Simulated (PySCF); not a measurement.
## A series of single points on Ta

System: Ta (1 atom in the cell).
Method: Kohn-Sham DFT of a periodic cell in Gaussian orbitals, PBEsol, DZVP-MOLOPT-SR/GTH-PBE, no spin polarisation (PySCF 2.14.0).

The 7 runs differ only in the geometry, by an even scaling of the cell at fixed fractional positions. The structure derives from an entry of the Crystallography Open Database.

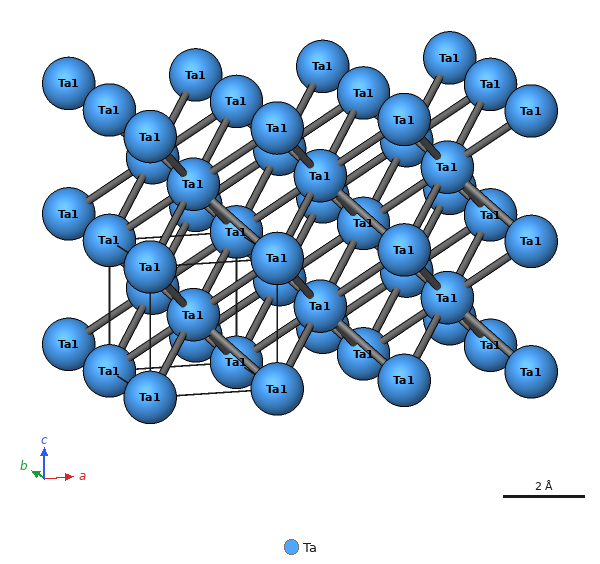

Figure 1. The structure of run 4 (ball-and-stick view of the cell 2 times as large as that of the calculation, set on its symmetry axes, repeated 3 × 2 × 2, seen slightly off an axis; atoms are numbered from 1 in the order of the input). An atom can appear more than once, as a periodic image.

## Input of run 4
```python
import json
import numpy as np
from pyscf.pbc import gto, scf, dft, df
from pyscf.pbc.tools import pyscf_ase
from ase.io import read

atoms = read('POSCAR')
cell = pyscf_ase.cell_from_ase(atoms)
cell.basis = 'DZVP-MOLOPT-SR-GTH-q13'
cell.pseudo = 'GTH-PBE-q13'
cell.ke_cutoff = 88  # hartree
cell.exp_to_discard = 0.02
cell.precision = 1e-08
cell.max_memory = 5880  # MB
cell.verbose = 4
cell.build()

res = {}
kpts = cell.make_kpts([4, 4, 4])
mf = dft.KRKS(cell, kpts, xc='pbesol')
mf = mf.multigrid_numint()
mf = mf.smearing(sigma=0.00183747, method='fermi')  # hartree
mf.conv_tol = 1e-07
mf.max_cycle = 60

atoms.calc = pyscf_ase.PySCF(method=mf)
print('ASE energy = %.8f eV' % atoms.get_potential_energy())
mf = atoms.calc.method_scan
res.update(converged=bool(mf.converged), e_tot=mf.e_tot, nelec=cell.nelectron, nao=cell.nao, mesh=list(map(int, cell.mesh)), a=cell.lattice_vectors().tolist(), coords=cell.atom_coords().tolist(),
           mo_energy=[np.real(x).tolist() for x in mf.mo_energy], mo_occ=[np.real(x).tolist() for x in mf.mo_occ])
res.update(e_free=mf.e_free, e_zero=mf.e_zero)
res.update(kpts=cell.get_scaled_kpts(kpts).tolist())
res['parts'] = {k: float(np.real(v)) for k, v in mf.scf_summary.items() if np.isscalar(v)}
json.dump(res, open('results.json', 'w'))
if not mf.converged:
    raise SystemExit('SCF not converged')

print('levels (eV)')
for i, kp in enumerate(res['kpts'][:40]):
    print('k %7.4f %7.4f %7.4f  ' % tuple(kp), ' '.join('%.3f' % (x * 27.211386) for x in res['mo_energy'][i][:12]))

# Mulliken populations
dm, s = np.asarray(mf.make_rdm1()), np.asarray(mf.get_ovlp())
sites = cell.aoslice_by_atom()[:, 2:]
tot = np.einsum('kij,kji->i', dm, s).real / len(kpts)
res['mulliken'] = [cell.atom_charge(i) - tot[a0:a1].sum() for i, (a0, a1) in enumerate(sites)]
print('Mulliken charges', np.round(res['mulliken'], 5))
res['done'] = True
json.dump(res, open('results.json', 'w'))
```

## File POSCAR of run 4
```
Ta
1.0
   -1.6512800000      1.6512800000      1.6512800000
    1.6512800000     -1.6512800000      1.6512800000
    1.6512800000      1.6512800000     -1.6512800000
Ta
1
Direct
    0.0000000000      0.0000000000      0.0000000000
```

Command:
```bash
OMP_NUM_THREADS=4 python -u run.py > log
```

Run 2 differs from it as follows:
```diff
-   -1.6512800000      1.6512800000      1.6512800000
-    1.6512800000     -1.6512800000      1.6512800000
-    1.6512800000      1.6512800000     -1.6512800000
+   -1.6289626696      1.6289626696      1.6289626696
+    1.6289626696     -1.6289626696      1.6289626696
+    1.6289626696      1.6289626696     -1.6289626696
```

## Results, with one run withheld

| run | volume per atom (Å³) | free energy per atom, from the lowest run given (meV) |
| --- | --- | --- |
| 1 | 16.930 | 27.57 |
| 2 | 17.290 | ? |
| 3 | 17.650 | 0.00 |
| 4 | 18.010 | 2.69 |
| 5 | 18.371 | 14.91 |
| 6 | 18.731 | 35.72 |
| 7 | 19.091 | 64.26 |

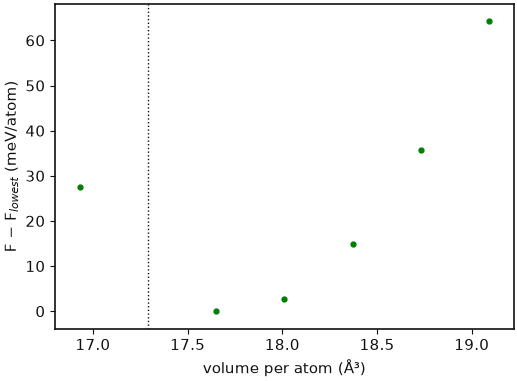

Figure 2. Free energy per atom of the runs given; the dotted line marks run 2.

Estimate the energy of run 2 from the others.

A cubic polynomial in V^(−2/3) (the Birch–Murnaghan form), fitted to the 6 runs given, misses them by at most 0.01 meV per atom. With x = V^(−2/3) − 0.14502 Å⁻², it reads F = 5.0791 − 5274.8 x + 1.2977e+06 x² + 6.6879e+05 x³ (meV per atom). At run 2 it gives 7.91 meV per atom, and the run itself gives 7.90. The fit has its minimum at 17.734 Å³ per atom, where V d²F/dV² gives 226 GPa: the bulk modulus at this level, since symmetry fixes the shape and the positions.

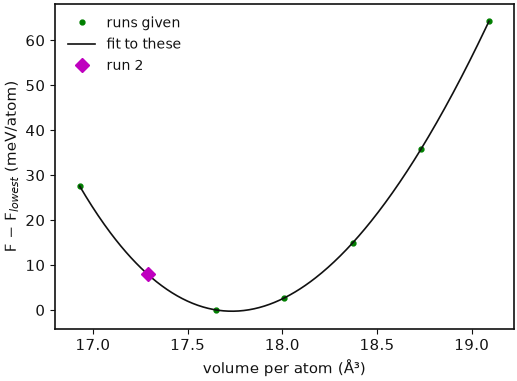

Figure 3. The fit and the withheld run.

## Output, shortened to warnings, some set-up lines, iterations and results (run 2)
```
[...]
cycle= 1 E= -58.1415023681769  delta_E= 0.639  |g|=  1.9  |ddm|= 38.3
cycle= 2 E= -58.1577227567728  delta_E= -0.0162  |g|=    1  |ddm|= 28.4
cycle= 3 E= -58.1645473924957  delta_E= -0.00682  |g|= 0.00775  |ddm|= 8.49
cycle= 4 E= -58.1645477865414  delta_E= -3.94e-07  |g|= 6.78e-05  |ddm|= 0.067
cycle= 5 E= -58.164547786653  delta_E= -1.12e-10  |g|= 1.04e-06  |ddm|= 0.000778
    sigma = 0.00183747  Optimized mu = 0.707051619855  entropy = 0.255786989314
nelec by numeric integration = 12.999999999999963
    Total E(T) = -58.1645477866515  Free energy = -58.1650177875707  E0 = -58.1647827871111
Extra cycle  E= -58.1645477866515  delta_E= 1.52e-12  |g|= 5.95e-07  |ddm|= 1.99e-05
converged SCF energy = -58.1645477866515
ASE energy = -1582.73796250 eV
levels (eV)
k  0.0000  0.0000  0.0000   -47.370 -13.525 -13.525 -13.525 11.268 20.113 20.113 20.113 23.628 23.628 36.278 36.278
k  0.0000 -0.0000  0.2500   -47.299 -14.238 -13.748 -13.530 13.659 18.727 19.223 22.839 22.967 23.787 36.655 37.268
k  0.0000 -0.0000  0.5000   -47.228 -14.890 -13.963 -13.536 14.768 17.690 21.194 23.492 24.591 27.678 31.846 33.549
k  0.0000 -0.0000  0.7500   -47.299 -14.238 -13.748 -13.530 13.659 18.727 19.223 22.839 22.967 23.787 36.655 37.268
k  0.0000  0.2500 -0.0000   -47.299 -14.238 -13.748 -13.530 13.659 18.727 19.223 22.839 22.967 23.787 36.655 37.268
k  0.0000  0.2500  0.2500   -47.228 -14.646 -14.105 -13.671 16.146 17.829 18.793 23.141 24.479 28.162 31.671 35.360
k  0.0000  0.2500  0.5000   -47.228 -14.646 -14.105 -13.671 16.146 17.829 18.793 23.141 24.479 28.162 31.671 35.360
k  0.0000  0.2500  0.7500   -47.299 -14.238 -13.748 -13.530 13.659 18.727 19.223 22.839 22.967 23.787 36.655 37.268
k  0.0000  0.5000 -0.0000   -47.228 -14.890 -13.963 -13.536 14.768 17.690 21.194 23.492 24.591 27.678 31.846 33.549
k  0.0000  0.5000  0.2500   -47.228 -14.646 -14.105 -13.671 16.146 17.829 18.793 23.141 24.479 28.162 31.671 35.360
k  0.0000  0.5000  0.5000   -47.228 -14.890 -13.963 -13.536 14.768 17.690 21.194 23.492 24.591 27.678 31.846 33.549
k -0.0000  0.5000  0.7500   -47.228 -14.646 -14.105 -13.671 16.146 17.829 18.793 23.141 24.479 28.162 31.671 35.360
k  0.0000  0.7500 -0.0000   -47.299 -14.238 -13.748 -13.530 13.659 18.727 19.223 22.839 22.967 23.787 36.655 37.268
k  0.0000  0.7500  0.2500   -47.299 -14.238 -13.748 -13.530 13.659 18.727 19.223 22.839 22.967 23.787 36.655 37.268
k -0.0000  0.7500  0.5000   -47.228 -14.646 -14.105 -13.671 16.146 17.829 18.793 23.141 24.479 28.162 31.671 35.360
k  0.0000  0.7500  0.7500   -47.228 -14.646 -14.105 -13.671 16.146 17.829 18.793 23.141 24.479 28.162 31.671 35.360
k  0.2500  0.0000 -0.0000   -47.299 -14.238 -13.748 -13.530 13.659 18.727 19.223 22.839 22.967 23.787 36.655 37.268
k  0.2500 -0.0000  0.2500   -47.228 -14.646 -14.105 -13.671 16.146 17.829 18.793 23.141 24.479 28.162 31.671 35.360
k  0.2500 -0.0000  0.5000   -47.228 -14.646 -14.105 -13.671 16.146 17.829 18.793 23.141 24.479 28.162 31.671 35.360
k  0.2500 -0.0000  0.7500   -47.299 -14.238 -13.748 -13.530 13.659 18.727 19.223 22.839 22.967 23.787 36.655 37.268
[...]
```

Notes: Points of doubt noted for this run: coarse mesh. Spin–orbit coupling is left out, which matters for Ta. The k-point mesh is coarse for a cell of this size, so the results may not be converged.

Run times: 7 timed runs behind this needed 49 to 55 s of wall time each (median 52 s), on 4 threads of Intel Xeon at 2.5 GHz (Skylake/Cascade Lake). The hosts were shared with other jobs, which can slow a run.
